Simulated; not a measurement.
# Bilayer T-TaSe2: surface electronic structure, part 2 of 3

How far below the vacuum do the levels of bilayer T-TaSe2 lie, and where along the normal do they sit? The plain 1×1 cell leaves out the charge-density wave that the real sheet forms.

DFT, PBEsol, plane-wave PAW, default files, scalar-relativistic (the session's first sound run).

So far, work function, upper face (eV): step 3 (relaxation) 4.71.

## Step 4: Bands by layer

The main run: bands along the zone's path, each state's share in the top and middle regions, the DOS and the planar potential.

Contents of input.yaml:

```yaml
crystal:
  lattice:
    - [3.4370000001, 0.0, 0.0]
    - [-1.7185000001, 2.9765293129, 0.0]
    - [0.0, 0.0, 24.605]
  atoms:
    - { symbol: Se, position: [0.0, 0.0, 0.6907966309] }
    - { symbol: Ta, position: [0.3333333333, 0.6666666667, 0.623430023] }
    - { symbol: Se, position: [0.6666666667, 0.3333333333, 0.5564062741] }
    - { symbol: Se, position: [0.3333333333, 0.6666666667, 0.4435937259] }
    - { symbol: Ta, position: [0.6666666667, 0.3333333333, 0.376569977] }
    - { symbol: Se, position: [0.0, 0.0, 0.3092033691] }
kpoints:
  mp_grid: { grid: [12, 12, 1] }
scf:
  occupations: { method: fermi_dirac, width: 0.02 }
  n_extra_bands: 9
hamiltonian:
  xc: pbesol
  pseudopotentials: { kind: paw }
output:
  forces: true
  write_potential: true
  volumetric_format: []
  efg: { contact_densities: true }
  dos:
    projected: true
    de: 0.05
    e_range: [-30, 12]
    method: { smearing: { sigma: 0.12, scheme: gaussian } }
  eigenstates:
    kpoints:
      - [0.33333333, 0.33333333, 0.0]
      - [0.31666667, 0.31666667, 0.0]
      - [0.3, 0.3, 0.0]
      - [0.28333333, 0.28333333, 0.0]
      - [0.26666667, 0.26666667, 0.0]
      - [0.25, 0.25, 0.0]
      # [... 40 more points ...]
      - [0.36666667, 0.26666667, 0.0]
      - [0.35, 0.3, 0.0]
    e_range: [-8.0, 6.0]
    unfold:
      supercell_matrix: [[1, 0, 0], [0, 1, 0], [0, 0, 1]]
      layers:
        axis: 3
        edges: [0.146635, 0.410082, 0.410182, 0.589818, 0.589918, 0.853364]
```

Started as:

```console
> dft run input.yaml --threads 2 --pin off --max-ram 6144MiB --backend cpu --events-out ev --progress --plain --runs-dir out
```

Numbers of over 12 decimals in the logs are rounded to 6 here.

Output:

```text
[...]
Ta: output.efg is read without spin–orbit coupling, which moves field gradients at and beside such atoms by some per cent and up to a factor of two; PAW files take it under magnetization.noncollinear and magnetization.spin_orbit
[...]
Crystal: 6 atoms, lattice volume = 251.717 Å³
Basis set: ecut = 420 eV, 4871 PW (Γ), exchange–correlation on 48×48×360 points (8 copies of the dense FFT grid, shifted against one another)
Bands: 54, of which v1, the nominal top of the filled ones, is band 45 counted from 1 (44 counted from 0)
Symmetry: 12 space group operations
[...]
k-points: 19 of 144
[...]
SCF iter   1: F=—  HF=-41314.593090 eV  |F-HF|=—  |Δ(HF+E_count)|=         —  Δρ=2.34e-3  dr2=2.38e-2  ethr=1.77e-3  ⟨swp⟩=8.1  Hψ=3949  notcnv=0  defer=2
[...]
SCF iter   7: F=-41314.587898 eV  HF=-41314.587898 eV  |F-HF|=1.48e-8  |Δ(HF+E_count)|=   1.74e-7  Δρ=1.23e-6  dr2=5.22e-9  ethr=1.11e-10  ⟨swp⟩=17.4  Hψ=7815  notcnv=0
SCF 1 converged in 7 iterations: F = -41314.587898 eV  dr2 = 5.22e-9
[...]
SCF converged after 7 iterations
Free energy (F): -41314.587898 eV
[...]
Internal energy: -41314.583548 eV  (E = F + TS)
E sigma→0 (E₀):  -41314.585723 eV
Entropy (-TS):   -0.004350 eV (-0.725 meV/atom)
Fermi energy:    3.817818 eV
[...]
--- Forces (eV/Å), atoms counted from 1 ---
  atom   1  Se    -0.00000000    -0.00000000     0.02048931
  atom   2  Ta     0.00000000    -0.00000000     0.10540980
  atom   3  Se     0.00000000    -0.00000000     0.14509337
  atom   4  Se    -0.00000000     0.00000000    -0.14509337
  atom   5  Ta     0.00000000     0.00000000    -0.10540980
  atom   6  Se     0.00000000     0.00000000    -0.02048931
  max |Σ_I F_I| component: 1.04e-17 eV/Å
--- PAW observables at the nuclei: V_zz in 10²¹ V/m², potentials from the cell's mean, atoms counted from 1 ---
  atom   1  Se V_zz =    -4.028508   η = 0.0000   by run symmetry: allowed
            electrostatic potential = -4705.493465 V   contact ρ = 262400.916544 e/Å³
  atom   2  Ta V_zz =   -18.968561   η = 0.0000   by run symmetry: allowed
            electrostatic potential = -14480.190785 V   contact ρ = 8144148.498260 e/Å³
  atom   3  Se V_zz =    -0.839552   η = 0.0000   by run symmetry: allowed
            electrostatic potential = -4705.405025 V   contact ρ = 262401.843762 e/Å³
  atom   4  Se V_zz =    -0.839552   η = 0.0000   by run symmetry: allowed
            electrostatic potential = -4705.405025 V   contact ρ = 262401.843762 e/Å³
  atom   5  Ta V_zz =   -18.968561   η = 0.0000   by run symmetry: allowed
            electrostatic potential = -14480.190785 V   contact ρ = 8144148.498260 e/Å³
  atom   6  Se V_zz =    -4.028508   η = 0.0000   by run symmetry: allowed
            electrostatic potential = -4705.493465 V   contact ρ = 262400.916544 e/Å³
--- Band table (eV; the first three rows and the last of 19) ---
  k-point 0: bands = [... 41 lower, 3.7632, 3.8007, 3.9271, 3.9271, 4.0671, 4.0671, 4.0860, 4.0860, ... 5 higher]
  k-point 1: bands = [... 41 lower, 2.8653, 3.1898, 3.3161, 3.8261, 4.0892, 4.5328, 4.6104, 4.7125, ... 5 higher]
  k-point 2: bands = [... 41 lower, 2.3895, 2.6217, 2.7586, 3.6155, 3.8000, 4.8172, 5.1341, 5.2720, ... 5 higher]
  k-point 18: bands = [... 41 lower, 0.4935, 0.9158, 0.9158, 4.9591, 5.2755, 5.2755, 5.3773, 5.3773, ... 5 higher]
```

The job ended after 18 s (2 threads of Arm Neoverse V2, shared host; peak memory 0.75 GiB; 35 s of CPU time).

Numbers from this step:

```yaml
free_energy: -41314.5879 eV
energy_at_zero_smearing: -41314.5857 eV
smearing_term_ts: 0.004350 eV
fermi_energy: 3.818 eV
zero_of_energy: Fermi level
share_of_occupied_states_in_no_projected_shell: 0.0102 of the occupied states in the window
dos_at_the_fermi_level: 3.398 states/eV/cell
work_function_upper_face: 4.767 eV
work_function_lower_face: 4.767 eV
```

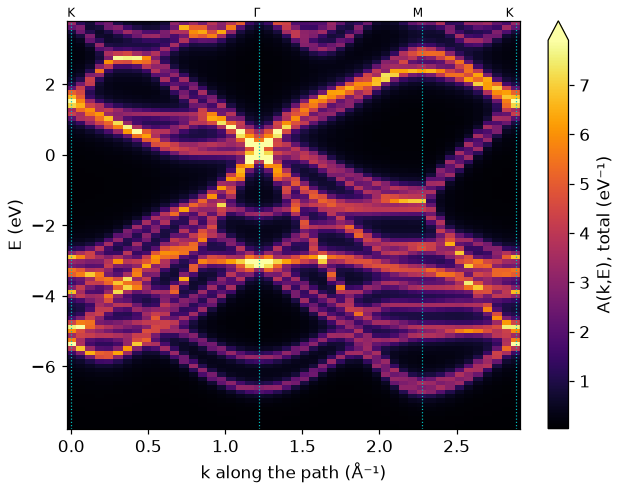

A(k,E), total over k along the path and E. Zero: Fermi level.

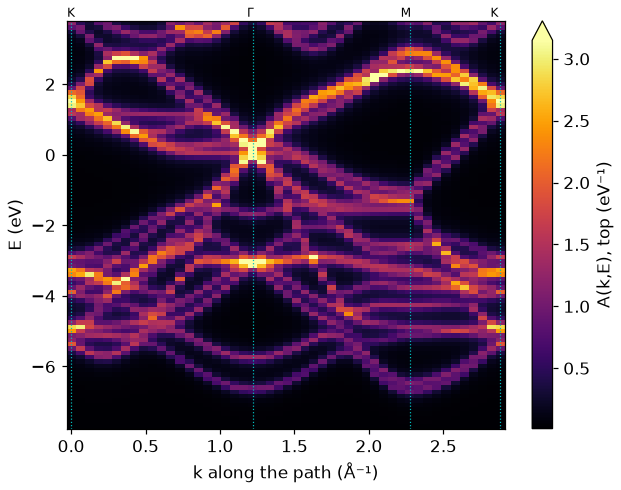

A(k,E), top over k along the path and E. Zero: Fermi level.

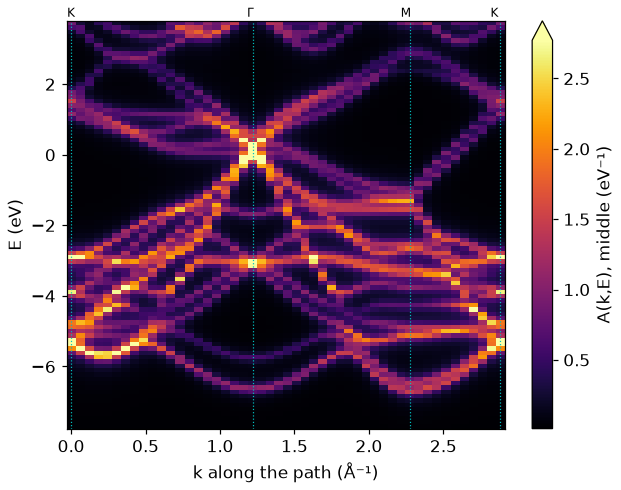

A(k,E), middle over k along the path and E. Zero: Fermi level.

Peaks of A(k,E) at the labelled points: for each region the eleven nearest the zero at most, each over 6 % of that point's highest, and the highest may be left out; weight and spread sum the levels within three half widths or 0.3 eV, so near peaks share levels. Peaks of the spectral function, the first 40 of 75 rows:

| point | weight on | E (eV) | A (1/eV) | weight near the peak | rms spread of levels (eV) |
| --- | --- | --- | --- | --- | --- |
| K | total | -5.36 | 8.634 | 3 | 0.045 |
| K | total | -4.92 | 8.298 | 3 | 0.059 |
| K | total | -3.9 | 6.772 | 2 | 0 |
| K | total | -3.34 | 6.875 | 2 | 0.007 |
| K | total | -2.9 | 6.804 | 2 | 0 |
| K | total | 1.16 | 4.211 | 3 | 0.149 |
| K | total | 1.52 | 10.8 | 5 | 0.111 |
| K | total | 3.7 | 3.648 | 1 | 0 |
| K | top | -5.38 | 1.931 | 0.605 | 0.038 |
| K | top | -4.92 | 3.469 | 1.142 | 0.042 |
| K | top | -3.9 | 2.04 | 0.592 | 0 |
| K | top | -3.34 | 3.218 | 0.975 | 0.007 |
| K | top | -2.9 | 1.639 | 0.454 | 0 |
| K | top | 1.16 | 1.569 | 1.213 | 0.144 |
| K | top | 1.52 | 4.649 | 2.135 | 0.109 |
| K | top | 3.7 | 1.337 | 0.36 | 0 |
| K | middle | -5.36 | 4.779 | 1.788 | 0.047 |
| K | middle | -4.8 | 2.472 | 0.715 | 0.02 |
| K | middle | -3.9 | 2.69 | 0.815 | 0 |
| K | middle | -2.9 | 3.523 | 1.091 | 0 |
| K | middle | 1.14 | 1.088 | 0.296 | 0 |
| K | middle | 1.5 | 1.502 | 0.728 | 0.121 |
| K | middle | 1.74 | 0.922 | 0.728 | 0.121 |
| K | middle | 3.7 | 0.972 | 0.28 | 0 |
| Γ | total | -6.64 | 3.223 | 1 | 0 |
| Γ | total | -5.74 | 3.244 | 1 | 0 |
| Γ | total | -3.06 | 14.43 | 5 | 0.034 |
| Γ | total | -1.68 | 3.367 | 1 | 0 |
| Γ | total | -0.02 | 12.82 | 9 | 0.132 |
| Γ | total | 0.24 | 15.91 | 9 | 0.132 |
| Γ | total | 0.58 | 4.808 | 1 | 0 |
| Γ | top | -6.64 | 1.042 | 0.322 | 0 |
| Γ | top | -5.74 | 1.329 | 0.411 | 0 |
| Γ | top | -3.06 | 5.29 | 1.822 | 0.034 |
| Γ | top | -1.68 | 1.191 | 0.354 | 0 |
| Γ | top | 0.26 | 6.317 | 2.674 | 0.103 |
| Γ | top | 0.56 | 1.525 | 1.098 | 0.141 |
| Γ | middle | -6.64 | 1.138 | 0.356 | 0 |
| Γ | middle | -5.74 | 0.585 | 0.177 | 0 |
| Γ | middle | -3.08 | 3.844 | 1.354 | 0.036 |

The DOS has structure finer than the step of the table below, so its rows give means over 2 eV, whole bins alone (the curve runs from -16.7 to 3.52 eV). Peaks (eV: height): total -13.3: 8.79, -5.2: 6.39, -3.7: 7.29, -3.0: 8.00; Se 4p -5.2: 4.47, -3.7: 4.70, -3.0: 4.85, -2.4: 5.04; Ta 5d -3.0: 2.82, 1.6: 3.25, 2.2: 4.02, 2.7: 4.83; Se 4s -13.3: 7.23; Ta 6s -14.3: 0.390, -14.0: 0.351, -5.7: 0.427, -5.2: 0.381.

* holds the states left over by the projection beside any projected weight of its own. The DOS by E, zero at the Fermi level; means over each step; values in states/eV/cell:

| E (eV) | total | Se 4p | Ta 5d | Se 4s | Ta 6s | Ta 6p* |
| --- | --- | --- | --- | --- | --- | --- |
| -14 | 2.98 | 0.0737 | 0.251 | 2.38 | 0.254 | 0.0174 |
| -12 | 1.02 | 0.0152 | 0.0780 | 0.903 | 0.0117 | 0.00790 |
| -10 | 0 | 0 | 0 | 0 | 0 | 0 |
| -8 | 1.9e-5 | 1.2e-5 | 0 | 0 | 2.8e-6 | 0 |
| -6 | 2.54 | 1.65 | 0.521 | 0.101 | 0.238 | 0.0311 |
| -4 | 5.34 | 3.49 | 1.54 | 0.142 | 0.0785 | 0.0928 |
| -2 | 4.06 | 2.96 | 0.901 | 0.0844 | 0.0273 | 0.0900 |
| 0 | 2.42 | 0.804 | 1.52 | 0.0184 | 0.0163 | 0.0562 |
| 2 | 3.81 | 0.803 | 2.78 | 0.0201 | 0.102 | 0.106 |

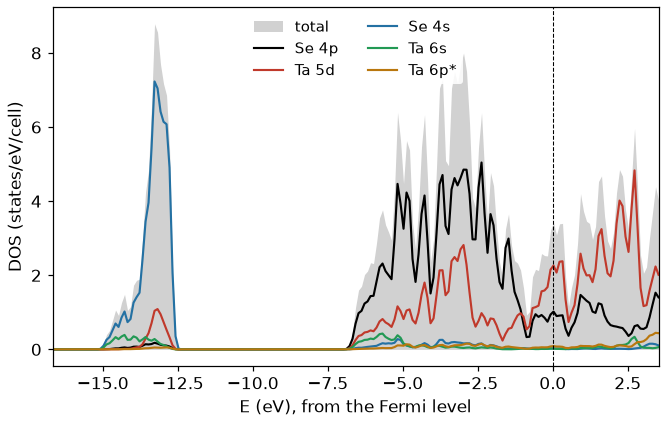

DOS against E.

Sums over each group's atoms; a table of it gives point samples, which can step over narrow peaks. The DOS of the group by E, zero at the Fermi level; 7 of 10 lines; values in states/eV:

| E (eV) | other layers: Se 4p | layer 2: Ta 5d | other layers: Ta 5d | layer 1: Se 4p | layer 3: Se 4p | other layers: Se 4s | layer 1: Se 4s |
| --- | --- | --- | --- | --- | --- | --- | --- |
| -16 | 0 | 0 | 0 | 0 | 0 | 0 | 0 |
| -14 | 0.0303 | 0.0153 | 0.0153 | 0.0111 | 0.0192 | 0.547 | 0.219 |
| -12 | 0 | 0 | 0 | 0 | 0 | 0 | 0 |
| -10 | 0 | 0 | 0 | 0 | 0 | 0 | 0 |
| -8 | 0 | 0 | 0 | 0 | 0 | 0 | 0 |
| -6 | 0.757 | 0.261 | 0.261 | 0.269 | 0.488 | 0.0414 | 0.0233 |
| -4 | 0.992 | 0.449 | 0.449 | 0.511 | 0.481 | 0.0408 | 0.0149 |
| -2 | 1.66 | 0.395 | 0.395 | 0.771 | 0.893 | 0.0540 | 0.0237 |
| 0 | 0.485 | 1.10 | 1.10 | 0.253 | 0.232 | 0.0126 | 0.00551 |
| 2 | 0.318 | 1.19 | 1.19 | 0.176 | 0.143 | 0.00724 | 0.00404 |

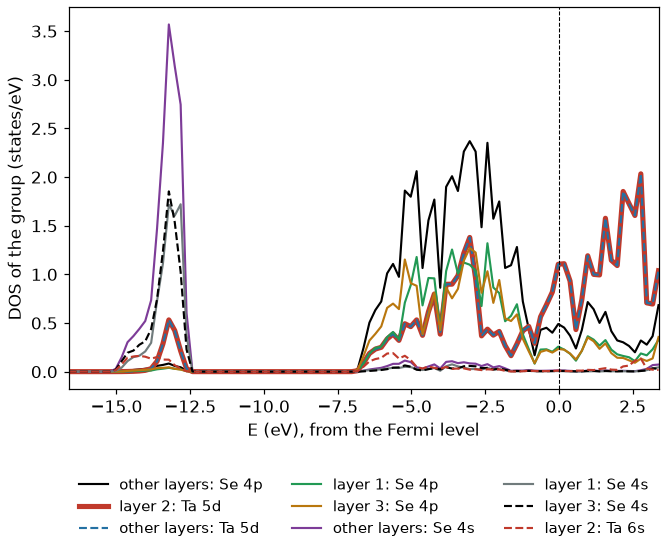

DOS of the group, plotted against E.

This run's widths, added to any smearing of the DOS itself: Gaussian 0.15 eV, Lorentzian 0.05 eV. Intensity against binding energy, zero at the Fermi level; values in % of the maximum within 13 eV:

| binding energy (eV) | 21.2 eV | 150 eV | 600 eV | 1486.7 eV | 8047.8 eV |
| --- | --- | --- | --- | --- | --- |
| -1 | 0.303 | 0.141 | 0.266 | 0.269 | 0.121 |
| 0 | 26.8 | 7.90 | 19.3 | 21.6 | 9.63 |
| 1 | 26.6 | 10.9 | 21.9 | 22.8 | 10.1 |
| 2 | 45.9 | 31.6 | 49.7 | 44.8 | 19.3 |
| 3 | 98.8 | 51.6 | 92.1 | 89.7 | 39.1 |
| 4 | 43.7 | 25.1 | 42.6 | 40.7 | 18.0 |
| 5 | 54.3 | 38.2 | 59.5 | 54.0 | 24.4 |
| 6 | 25.3 | 16.5 | 27.0 | 25.4 | 12.4 |
| 7 | 0.675 | 0.449 | 0.726 | 0.685 | 0.336 |
| 8 | 0.182 | 0.146 | 0.220 | 0.208 | 0.114 |
| 9 | 0.102 | 0.113 | 0.154 | 0.148 | 0.0950 |
| 10 | 0.0677 | 0.127 | 0.155 | 0.151 | 0.116 |
| 11 | 0.0487 | 0.216 | 0.236 | 0.233 | 0.209 |
| 12 | - | 0.753 | 0.765 | 0.762 | 0.748 |
| 13 | - | 102 | 103 | 104 | 103 |
| 14 | - | 19.8 | 19.8 | 19.7 | 21.0 |
| 15 | - | 2.10 | 2.12 | 2.12 | 2.36 |
| 16 | - | 0.153 | 0.160 | 0.159 | 0.155 |

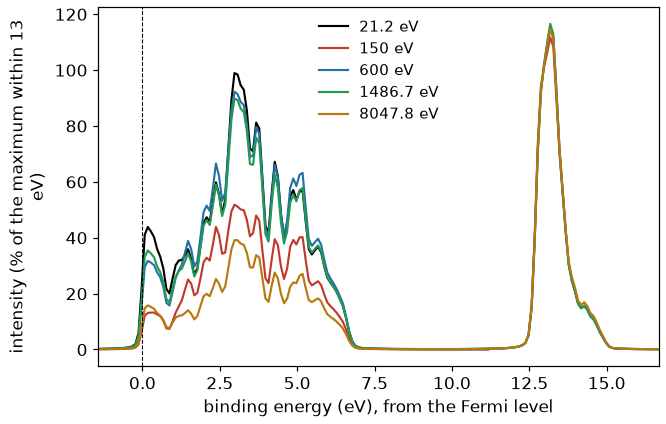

Intensity, plotted against binding energy.

Maxima picked by a test of local sharpness, so broad peaks and shoulders can be missing; peaks within 0.45 eV of a curve's cut are left out. Valence peaks, by row, the first 40 of 62 rows:

| photon energy (eV) | binding energy (eV) | height (% of the maximum within 13 eV) | main shell | its share (%) |
| --- | --- | --- | --- | --- |
| 21.2 | 5.7 | 36.8 | Se 4p | 53.27 |
| 21.2 | 5.15 | 58.38 | Se 4p | 59.9 |
| 21.2 | 4.85 | 57.95 | Se 4p | 60.55 |
| 21.2 | 4.3 | 68.03 | Ta 5d | 51.15 |
| 21.2 | 3.7 | 83.12 | Ta 5d | 53.1 |
| 21.2 | 3 | 100 | Ta 5d | 57.98 |
| 21.2 | 2.4 | 60.29 | Se 4p | 66.54 |
| 21.2 | 2.05 | 47.95 | Se 4p | 62.4 |
| 21.2 | 1.5 | 35.97 | Se 4p | 66.93 |
| 21.2 | 1.2 | 31.95 | Ta 5d | 59.7 |
| 21.2 | 0.15 | 44.43 | Ta 5d | 84.02 |
| 150 | 14.3 | 15.8 | Se 4s | 92.38 |
| 150 | 13.2 | 112.7 | Se 4s | 95.27 |
| 150 | 5.65 | 24.44 | Se 4p | 75.11 |
| 150 | 5.15 | 41.41 | Se 4p | 79.9 |
| 150 | 4.85 | 39.59 | Se 4p | 85.66 |
| 150 | 4.3 | 40.22 | Se 4p | 79.72 |
| 150 | 3.7 | 48.99 | Se 4p | 77.14 |
| 150 | 3.25 | 50.11 | Se 4p | 76.44 |
| 150 | 3 | 51.94 | Se 4p | 76.83 |
| 150 | 2.4 | 44.46 | Se 4p | 87.17 |
| 150 | 2.05 | 33.26 | Se 4p | 85.75 |
| 150 | 1.5 | 25.5 | Se 4p | 90.91 |
| 150 | 0.35 | 13.35 | Se 4p | 57.17 |
| 150 | 0.15 | 13.16 | Se 4p | 51.37 |
| 600 | 14.3 | 15.72 | Se 4s | 89.22 |
| 600 | 13.2 | 116.6 | Se 4s | 86.66 |
| 600 | 5.65 | 39.64 | Se 4p | 65.71 |
| 600 | 5.15 | 64.91 | Se 4p | 71.54 |
| 600 | 4.85 | 61.88 | Se 4p | 74.83 |
| 600 | 4.3 | 66.97 | Se 4p | 65.23 |
| 600 | 3.7 | 81.4 | Se 4p | 62.89 |
| 600 | 3 | 92.88 | Se 4p | 59.77 |
| 600 | 2.4 | 67.32 | Se 4p | 78.64 |
| 600 | 2.05 | 52.18 | Se 4p | 75.98 |
| 600 | 1.5 | 39.3 | Se 4p | 80.93 |
| 600 | 0.3 | 31.1 | Ta 5d | 65.8 |
| 600 | 0.15 | 32.03 | Ta 5d | 69.6 |
| 1487 | 14.3 | 15.6 | Se 4s | 88.45 |
| 1487 | 13.2 | 117.6 | Se 4s | 84.12 |

From the Fermi level. Planar mean, electrostatic potential against z:

| z (Å) | planar mean, electrostatic potential (eV) |
| --- | --- |
| 0 | 4.77 |
| 1 | 4.77 |
| 2 | 4.77 |
| 3 | 4.77 |
| 4 | 4.77 |
| 5 | 4.75 |
| 6 | 4.39 |
| 7 | -2.07 |
| 8 | -5.15 |
| 9 | -13.6 |
| 10 | -7.06 |
| 11 | -4.30 |
| 12 | 2.51 |
| 13 | -1.43 |
| 14 | -5.06 |
| 15 | -12.5 |
| 16 | -7.59 |
| 17 | -4.36 |
| 18 | 2.23 |
| 19 | 4.65 |
| 20 | 4.76 |
| 21 | 4.77 |
| 22 | 4.77 |
| 23 | 4.77 |
| 24 | 4.77 |

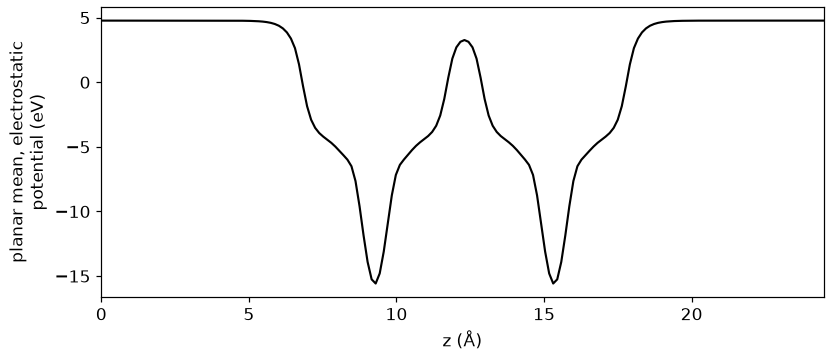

Planar mean, electrostatic potential, plotted against z.

The intensity has structure finer than the step of the table below, so its rows give means over 2 eV, whole bins alone (the curve runs from -16.7 to 1.43 eV). Peaks (eV: height): Se K-beta valence -3.3: 100.0; Se K-beta valence, E along x -3.3: 96.5; Se K-beta valence, E along y -3.3: 96.5; Se K-beta valence, E along z -3.3: 107; Se L3-N1 -13.2: 99.9.

Shapes are the site's partial DOS without matrix elements, which overweights lines from ligand s bands. The intensity by emission energy less the core level's binding energy, zero at the Fermi level; means over each step; values in % of the unpolarised maximum:

| emission energy less the core level's binding energy (eV) | Se K-beta valence | Se K-beta valence, E along x | Se K-beta valence, E along y | Se K-beta valence, E along z | Se L3-N1 | Ta L-beta5 |
| --- | --- | --- | --- | --- | --- | --- |
| -14 | 3.75 | 3.67 | 3.67 | 3.91 | 62.5 | 17.3 |
| -12 | 4.69 | 4.58 | 4.58 | 4.91 | 39.6 | 20.0 |
| -10 | 7.26 | 7.21 | 7.21 | 7.37 | 4.43 | 22.2 |
| -8 | 18.1 | 18.1 | 18.1 | 17.9 | 1.95 | 35.8 |
| -6 | 56.2 | 56.3 | 56.3 | 56.1 | 3.75 | 65.8 |
| -4 | 94.1 | 91.5 | 91.5 | 99.1 | 5.18 | 95.1 |
| -2 | 80.2 | 77.8 | 77.8 | 84.9 | 3.34 | 90.6 |
| 0 | 32.6 | 32.4 | 32.4 | 32.9 | 0.935 | 62.1 |

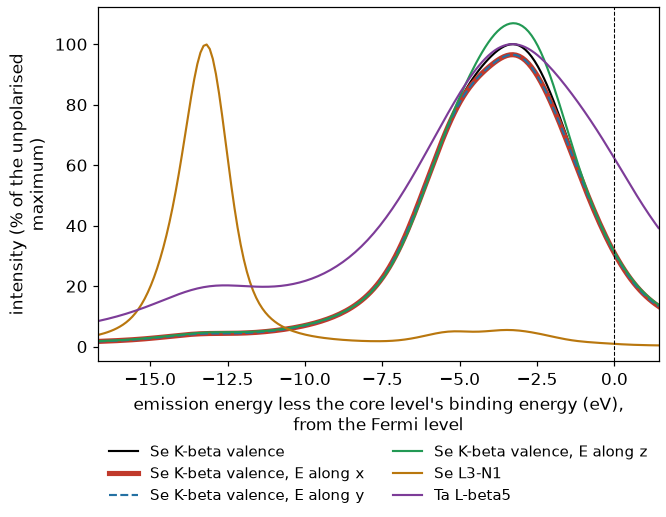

Intensity, plotted against emission energy less the core level's binding energy.

Sums over each group's atoms; left-over states aren't shared out by site. Site centres, by row:

| group | element | shell | occupied states | centre of occupied part (eV) | centre up to the window's top (eV) |
| --- | --- | --- | --- | --- | --- |
| layer 1 | Se | 4s | 1.812 | -12.4 | -12.12 |
| layer 1 | Se | 4p | 4.28 | -3.504 | -2.655 |
| layer 2 | Ta | 6s | 0.6179 | -8.885 | -6.994 |
| layer 2 | Ta | 5d | 3.937 | -3.914 | -0.9088 |
| layer 3 | Se | 4s | 1.81 | -12.47 | -12.21 |
| layer 3 | Se | 4p | 4.28 | -3.699 | -2.885 |
| other layers | Se | 4s | 3.621 | -12.43 | -12.16 |
| other layers | Se | 4p | 8.56 | -3.601 | -2.769 |
| other layers | Ta | 6s | 0.6179 | -8.885 | -6.994 |
| other layers | Ta | 5d | 3.937 | -3.914 | -0.9088 |

The spectra weight each projected shell by its atomic cross section (Dirac–Hartree–Slater) and angular factor, for linear light with the analyser at 54.7° from the polarisation. Broadening, on top of any smearing of the DOS itself: a Gaussian of 0.15 eV and a Lorentzian of 0.05 eV plus 0 times the binding energy (full widths), Fermi edge at 20 K. Each atom is damped by exp[−depth/(λ cos θ)], θ = 30° from the normal, λ from the universal curve. The files freeze Ta 4f, so the spectra stop above those lines. Curves are cut 10 eV under the photon energy, above any shell that the free atom's threshold puts out of reach, or at the lower edge of the window: 11.2 eV at 21.2 eV, 16.7 eV at 150 eV, 16.7 eV at 600 eV, 16.7 eV at 1486.7 eV and 16.7 eV at 8047.8 eV. A star in tables and legends marks shells that hold the states left over by the projection (1.0 % of the filled ones), a stand-in for orbitals that the files don't project on. Dipole terms alone, which is rough above 3 keV; no background, satellites or final-state effects.

(Continued in part 3 of 3.)

[Logs are printed without paths, hosts, clocks, repeated set-up lines and the standing remarks that a program may print on its own settings, such as how far it seeks lower states.]

[Hosts, paths, dates, database ids (printed as entryN), source tags and the programs' standing remarks are cut or masked in the printed files.]

[Maps of the electrostatic potential energy from the program leave out the sawtooth potential of an applied field or a dipole correction, so their vacuum need not be flat; work functions include it.]
